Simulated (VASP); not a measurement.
# Band structure of CsPbBr₃, by element

CsPbBr₃, tetragonal, space group I4/mcm (No. 140); a = 8.198 Å and c = 12.086 Å. Calculated in VASP with the PBEsol functional and spin–orbit coupling (4 × 4 × 4 k-points). The size of the dots shows how much of each state lies on each element, as shares of the weight projected on atoms.

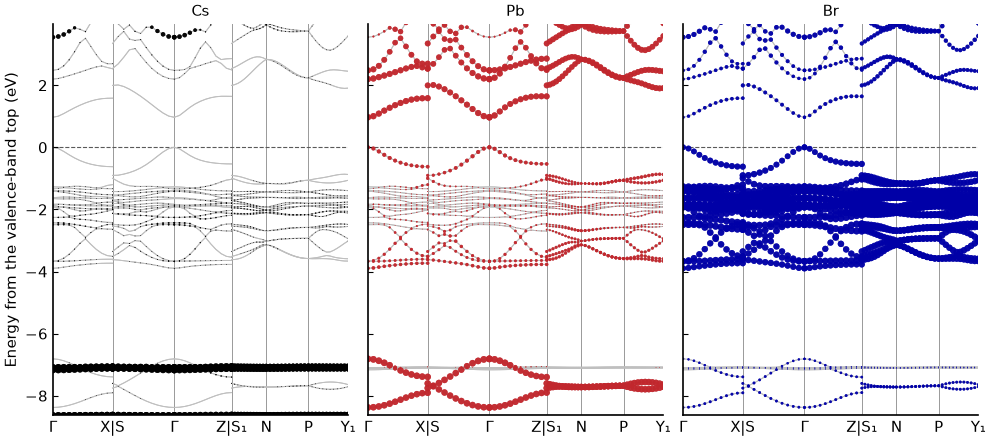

At the valence-band top, at Γ, 68 % of the weight lies on Br and 32 % on Pb. At the conduction-band bottom, at Γ, 80 % of the weight lies on Pb and 20 % on Br. Both band edges lie at Γ on this path. The smallest gap on the path, 0.97 eV, is a vertical one to within 0.01 eV. Gaps from PBEsol tend to fall short of measured ones, often by a third or more. The run says nothing on whether this crystal structure is the stable one.

Run time: 19 min on 8 MPI ranks of Intel Xeon Platinum 8488C (Sapphire Rapids), shared host (VASP, SCF and bands, PBEsol, spin-orbit, CsPbBr3, 10 atoms, k-mesh 4×4×4, cutoff 400 eV).
